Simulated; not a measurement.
# V_Mg-Cl_F in MgF2 (P4_2/mnm), charge −2, part 2 of 2

Wanted: the geometry of V_Mg-Cl_F at charge −2 in MgF2 (P4_2/mnm), and the states that it brings. We take a cell of 72 host atoms with 1 site emptied and Cl put on another atom's site.

Plane-wave PAW DFT, PBEsol; relaxation and single points of a defect supercell at fixed charge in a uniform background.

So far: The starting structure; Geometry, PBEsol.

### 2. Geometry, PBEsol (continued)

Level of this step: plane-wave PAW DFT, PBEsol; relaxation of all atoms of a defect supercell at fixed charge in a uniform background; PAW set soft_1.

The steps of the relaxation:

```
step  energy less that of the first step (eV)  largest force component (eV/Å)
   1                                   0.0000                          6.3491
   2                                  -2.2708                          2.8559
   3                                  -3.9114                          1.1953
   4                                  -4.0589                          0.4813
   5                                  -4.1340                          0.1118
   6                                  -4.1464                          0.0521
   7                                  -4.1489                          0.0182
```

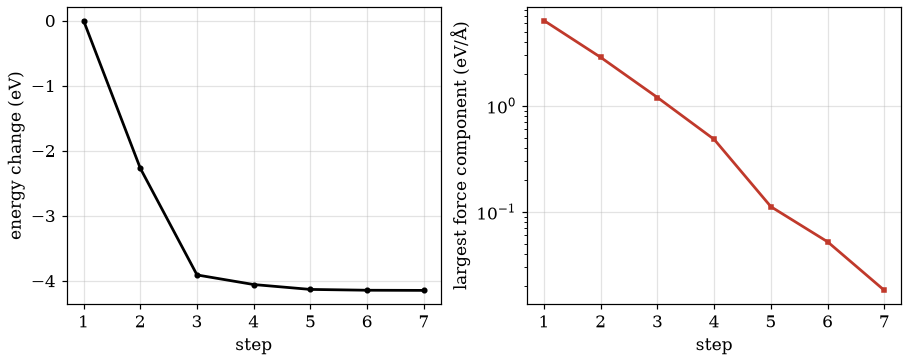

Energy and largest force along the relaxation.

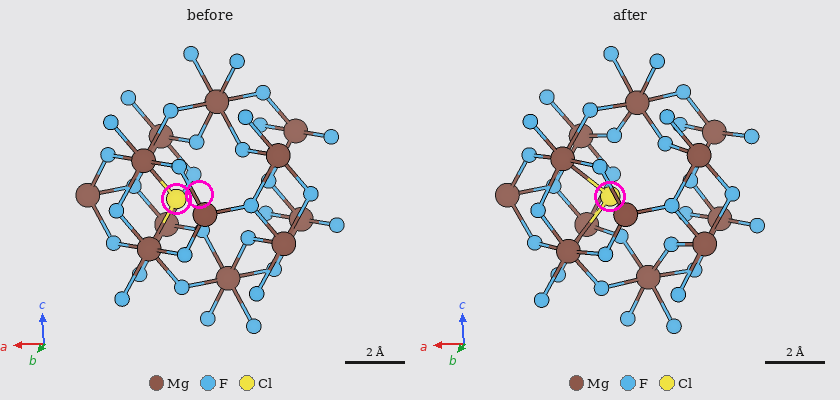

Before and after: the atoms that start within 5 Å of the centre. Cl70, which moves most, is ringed if it is among them. A ring with no atom in it marks the empty centre.

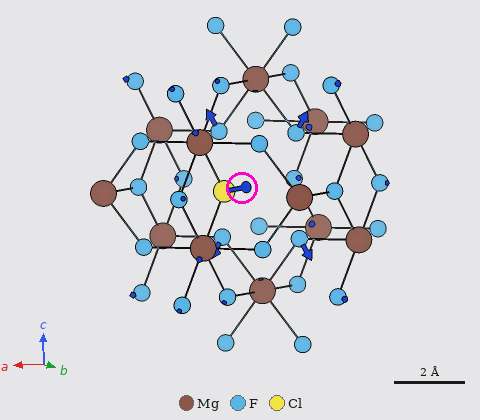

Displacements in the relaxation from the typed sites near the centre, exaggerated, the mean shift taken out; the longest in the cell stands for 0.58 Å. A ring marks the centre wherever it is empty.

The atoms that moved most (Å, from the sites as typed, ahead of the random displacement, the mean shift of all atoms taken out):

```
atom      dx      dy      dz  length
Cl70  -0.411  -0.414   0.002   0.583
 F48   0.091  -0.103  -0.219   0.258
 F34  -0.100   0.093   0.217   0.257
 F54   0.095  -0.097   0.215   0.254
 F28  -0.093   0.097  -0.213   0.252
 F47   0.055  -0.076  -0.023   0.097
 F23  -0.075   0.054   0.022   0.095
 F41   0.053  -0.073   0.022   0.093
```

The largest force component ends at 0.0182 eV/Å, within the tolerance of 0.02 eV/Å. The energy fell by 4.15 eV, counted from the randomly displaced start.

Neighbours of the ideal centre at the end:

```
atom  distance (Å)
Cl70         0.414
 F28         2.454
 F34         2.467
 F54         2.471
 F48         2.472
Mg61         2.835
Mg67         2.841
 F15         3.045
```

### 3. Single point

The relaxed structure is kept and the sampling changed to a 2×2×2 shifted mesh. This run also reports how far each state near the gap is spread, and the spin density at the nuclei.

The sampling is now a 2×2×2 shifted mesh.

qm2_M2.point/input.yaml reads:

```yaml
crystal:
  checkpoint: "../qm2_M2.relax.run"
  host: checkpoint
total_charge: -2
basis:
  ecutwfc: 420
  xc_grid: 2
hamiltonian:
  xc: pbesol
  pseudopotentials: { kind: paw, paw: { folder: soft_1 }, xc_functional: pbe }
kpoints:
  mp_grid: { grid: [2, 2, 2], shift: [0.5, 0.5, 0.5] }
magnetization:
  spin_polarized: true
  initial_magnetization: 2
  spin_locking: { lock_magnetization: hard }
scf:
  occupations: { method: fermi_dirac, width: 0.01 }
  max_iter: 60
output:
  forces: true
  eigenvalues: true
  charged_corrections:
    epsilon: [2.03, 2.03, 2.06]
    static_epsilon: [5.73, 5.73, 4.84]
    defect_position: [0.575866, 0.575866, 0.666667]
  eigenstates: { localisation: true }
  populations: true
  efg: {}
checkpoint:
  read: "../qm2_M2.relax.run"
  write: "../qm2_M2.point.run"
  compress: false
  write_wavefunctions: false
  write_every: 100000
```

Launch:

```sh
$ dft run input.yaml --threads 4 --pin off --max-ram 15073MiB --backend cpu --events-out ev --progress --plain --runs-dir out
```

Numbers of over 12 decimals in the logs are rounded to 6 here.

Log:

```text
[...]
crystal.checkpoint: the structure is that of <dir>, a `relax` run, at its step 7: its result, under pbesol at a charge of -2 e; 71 atoms read, 0 with a starting moment; crystal.structure_sha256 for this input is
[...]
Crystal: 71 atoms, lattice volume = 791.292 Å³
Basis set: ecut = 420 eV, 15483 PW (Γ), exchange–correlation on 128×128×128 points (8 copies of the dense FFT grid, shifted against one another)
Bands: 356, of which v1, the nominal top of the filled ones, is band 284 counted from 1 (283 counted from 0)
Symmetry: 1 space group operations
[...]
k-points: 4 of 8 (time reversal used)
[...]
Stability of the state it starts from, as read at its close in the collinear treatment: not read negative (Ritz values of 1 − χ₀K, real part plus size of imaginary part, from 1.0 to 1.2, by its mixing steps under no symmetry); [...]
Starting moments: Σ|m| = 2 μB on 71 of 71 sites; this step starts from the density that it was given
[...]
iter 1 solved again at ethr=6.85e-8 eV; its pass at ethr=3.10e-3 eV (dr2=3.89e-4 eV) is discarded
[...]
SCF iter   8: F=-82755.354440 eV  HF=-82755.354440 eV  |F-HF|=4.80e-10  |Δ(HF+E_count)|=   1.35e-9  Δρ=4.56e-7 (↑1.86e-7 ↓4.56e-7)  dr2=2.14e-9  dr2_m=3.29e-10  M=2.000 μB ∫|m|=2.041 μB  ethr=1.57e-12  ⟨swp⟩=2.5  Hψ=5160  notcnv=0
SCF 1 converged in 8 iterations: F = -82755.354440 eV  dr2 = 2.14e-9
[...]
SCF converged after 8 iterations
[...]
Magnetization: 2.0000 μB (285.0000 up, 283.0000 down)
Absolute magnetization: 2.0429 μB (∫|ρ↑−ρ↓|, with the PAW one-centre terms)
[...]
Per-site moments (μB) at R_I (Å): [(0.00346221, 0.814385), (0.00484939, 0.814739), (0.00384336, 0.814432), [... 68 left out ...]
Free energy (F): -82755.354440 eV
[...]
Internal energy: -82755.354440 eV  (E = F + TS)
E sigma→0 (E₀):  -82755.354440 eV
Entropy (-TS):   -0.000000 eV (-0.000 meV/atom)
Fermi energy:    6.527051 (↑ 10.131387, ↓ 3.336029) eV
[...]
--- Forces (eV/Å), atoms counted from 1 ---
  atom   1  Mg     0.00091706     0.00022535    -0.00101910
  atom   2  Mg     0.00257645     0.00121051    -0.00313828
  [... 12 atoms left out ...]
  atom  15  F      0.00356149     0.00366267    -0.00158287
  [... 12 atoms left out ...]
  atom  28  F      0.00061513     0.00272542     0.00429224
  [... 5 atoms left out ...]
  atom  34  F     -0.00045189     0.00311492    -0.00228284
  [... 13 atoms left out ...]
  atom  48  F     -0.00059346     0.00381122     0.00213397
  [... 5 atoms left out ...]
  atom  54  F      0.00087358     0.00337457    -0.00208299
  [... 1 atom left out ...]
  atom  56  Mg    -0.00150843     0.00000820    -0.00580969
  [... 4 atoms left out ...]
  atom  61  Mg    -0.00122932    -0.00144664    -0.00248875
  atom  62  Mg    -0.00024265    -0.00089431     0.00720911
  [... 4 atoms left out ...]
  atom  67  Mg    -0.00260969    -0.00137243    -0.00086423
  [... 2 atoms left out ...]
  atom  70  Cl    -0.02109567    -0.01872275    -0.00651186
  [... 1 atom left out ...]
  max |Σ_I F_I| component: 1.16e-5 eV/Å
--- PAW observables at the nuclei: V_zz in 10²¹ V/m², potentials from the cell's mean, atoms counted from 1 ---
  [... 28 lines on atoms farther from the defect left out ...]
  atom  15  F  V_zz =    +3.671183   η = 0.4897   by run symmetry: allowed
            electrostatic potential = -737.032484 V   contact ρ = 3115.398068 e/Å³   contact ρ_s (e/Å³): all electrons +0.211298, valence +0.220191
  [... 24 lines on atoms farther from the defect left out ...]
  atom  28  F  V_zz =    -4.881027   η = 0.5163   by run symmetry: allowed
[...]
atom  34  F  V_zz =    -4.747081   η = 0.6053   by run symmetry: allowed
[...]
atom  48  F  V_zz =    -4.701979   η = 0.6343   by run symmetry: allowed
[...]
atom  54  F  V_zz =    -4.854780   η = 0.5319   by run symmetry: allowed
[...]
atom  56  Mg V_zz =    +0.700495   η = 0.3429   by run symmetry: allowed
[...]
atom  61  Mg V_zz =    +0.840368   η = 0.0384   by run symmetry: allowed
[...]
atom  62  Mg V_zz =    +0.699056   η = 0.3442   by run symmetry: allowed
[...]
atom  67  Mg V_zz =    +0.832051   η = 0.0365   by run symmetry: allowed
[...]
atom  70  Cl V_zz =   +33.821909   η = 0.0938   by run symmetry: allowed
[...]
F Makov-Payne    = n/a  (the rows are of the electrons' constant alone; dft place-levels tells what screens the charge)
[...]
--- Band table (eV; the first three rows and the last of 8) ---
[...]
[... further k-points left out ...]
--- Löwdin populations: 71 sites ---
  site symbol       q [e]    m [muB]
     0     Mg      8.3774     0.0308
     1     Mg      8.3902     0.0441
  [... 12 atoms left out ...]
    14      F      7.7893     0.0034
  [... 12 atoms left out ...]
    27      F      7.7379     0.0805
  [... 5 atoms left out ...]
    33      F      7.7409     0.0766
  [... 13 atoms left out ...]
    47      F      7.7420     0.0752
  [... 5 atoms left out ...]
    53      F      7.7383     0.0799
  [... 1 atom left out ...]
    55     Mg      8.3634     0.0152
  [... 4 atoms left out ...]
    60     Mg      8.4143     0.0390
    61     Mg      8.3633     0.0152
  [... 4 atoms left out ...]
    66     Mg      8.4143     0.0390
  [... 2 atoms left out ...]
    69     Cl      7.1255     0.6640
  [... 1 atom left out ...]
  spilling = 0.004441 (of n_electrons = 568.000000)
```

It took 3 min on 4 threads of Arm Neoverse V2, shared host; peak memory 5.3 GiB; 12 min of CPU time.

Under PBEsol at a 2×2×2 shifted mesh the largest force component on this structure is 0.02 eV/Å.

From eigenstates.tsv, first k-point; energies on the run's zero. The participation number counts the atoms that a state is spread over, of 71; bands count from 0.

```
spin  band  energy (eV)  occupation  participation  largest share on  share
down   277        2.262        1.00            5.1               F34   0.36
down   278        2.348        1.00            6.2               F48   0.21
down   279        2.549        1.00            2.5               F15   0.62
down   280        2.697        1.00            1.8               F15   0.75
down   281        2.998        1.00            4.2              Cl70   0.45
down   282        3.181        1.00            3.8              Cl70   0.47
down   283        3.492        0.00            2.6              Cl70   0.61
down   284        9.645        0.00           66.8               F68   0.02
down   285       10.835        0.00           55.0               F53   0.02
down   286       10.879        0.00           51.7               F68   0.04
down   287       11.002        0.00           50.5               F57   0.05
  up   279        2.527        1.00            2.3               F15   0.65
  up   280        2.644        1.00            5.9              Cl70   0.32
  up   281        2.686        1.00            1.9               F15   0.71
  up   282        2.753        1.00            4.4              Cl70   0.43
  up   283        2.925        1.00            3.9              Cl70   0.46
  up   284        9.564        1.00           66.4               F68   0.02
  up   285       10.755        0.00           55.1               F53   0.02
  up   286       10.798        0.00           51.2               F68   0.05
  up   287       10.923        0.00           50.6               F57   0.05
  up   288       11.797        0.00           54.1               F68   0.03
  up   289       11.810        0.00           54.7               F69   0.03
```

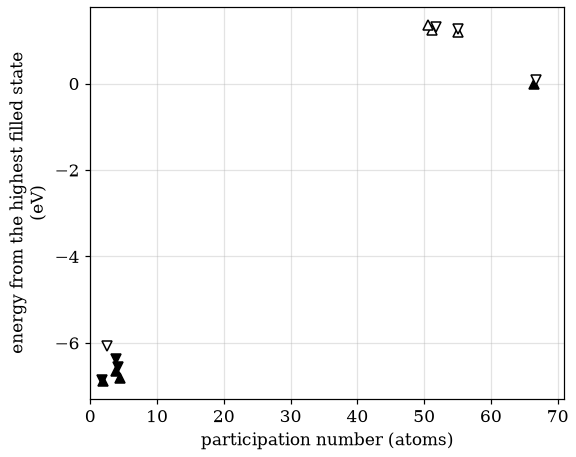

States next to the filling edge at the first k-point: energy against spread. Filled marks are occupied, open marks empty; triangles up and down are the spins.

Under PBEsol at the first k-point of a 2×2×2 shifted mesh, the highest filled state is spin up, spread over 66 of 71 atoms, and the lowest empty one, 6.07 eV below it, is spin down, spread over 3 of 71 atoms.

Valence electrons by atom (Löwdin), nearest atoms first, with the excess over far atoms of the same element, which can also hold differences between inequivalent host sites (the log counts sites from 0):

```
atom  distance from the centre (Å)  electrons  excess
Cl70                          0.41      7.125       -
 F28                          2.45      7.738  -0.044
 F34                          2.47      7.741  -0.041
 F54                          2.47      7.738  -0.044
 F48                          2.47      7.742  -0.040
Mg61                          2.84      8.414   0.031
Mg67                          2.84      8.414   0.031
 F15                          3.04      7.789   0.007
```

The largest moments in the atoms' spheres: Cl70 0.53, F28 0.07, F54 0.07, F34 0.07, F48 0.07, F69 0.01 μB.

Contact couplings A = (2/3) μ0 ge μB gN μN ρs / (2S h), for each element's most abundant magnetic isotope:

```
atom  isotope  distance from the centre (Å)  contact spin density (e/Å³)  A (MHz)
 F68      19F                          3.53                        0.775    241.5
 F63      19F                          4.76                        0.695    216.7
 F57      19F                          4.76                        0.695    216.7
 F30      19F                          5.59                        0.638    198.9
 F46      19F                          5.60                        0.638    198.8
 F52      19F                          5.60                        0.637    198.7
 F36      19F                          5.59                        0.637    198.5
 F24      19F                          7.06                        0.589    183.6
 F40      19F                          7.07                        0.588    183.4
 F69      19F                          3.37                        0.576    179.6
```

### 4. Summary of results

```
charge                                                                 : −2
total moment                                                           : 2.00 μB, locked in the input
energy over the lowest state of this charge, uncorrected               : 5.84 eV
energy gained in the first finished relaxation of this state as set up : 4.15 eV, from the randomly displaced start
largest displacement from the ideal sites                              : 0.58 Å
atoms nearest to the centre                                            : Cl 0.41, F 2.45, F 2.47, F 2.47, F 2.47, Mg 2.84, Mg 2.84 Å
highest filled state at the first k-point                              : spin up, spread over 66 of 71 atoms
lowest empty state at the first k-point                                : 6.07 eV below it, spin down, spread over 3 of 71 atoms
```

At charge −2 the cell relaxes by 4.15 eV from its start (a figure that depends in part on that start) in its first finished relaxation; after the last one (PBEsol) atoms stand up to 0.58 Å from the ideal sites; at the first k-point the highest filled state is spread over 66 of 71 atoms and the lowest empty one lies 6.07 eV below it. Another run of this charge, with another spin or start, lies 5.84 eV lower under PBEsol at a 2×2×2 shifted mesh, so this is not the ground state. The energy fell by 4.149 eV from the randomly displaced start; against the sites as typed, Cl70 ends farthest off, by 0.58 Å, once the mean shift is taken out. What this leaves open: PBEsol makes the gap too small and tends to spread out bound carriers.

[Logs are printed without paths, hosts, clocks, repeated set-up lines and the standing remarks that a program may print on its own settings, such as how far it seeks lower states.]

[Hosts, paths, dates, database ids (printed as entryN), source tags and the programs' standing remarks are cut or masked in the printed files.]

[A defect's name tells the site on which it was built; relaxed atoms can leave that site.]

[For some hosts the program warned that the k-mesh of the response run may be too coarse for force constants and the static dielectric constant; such warnings are not shown here.]
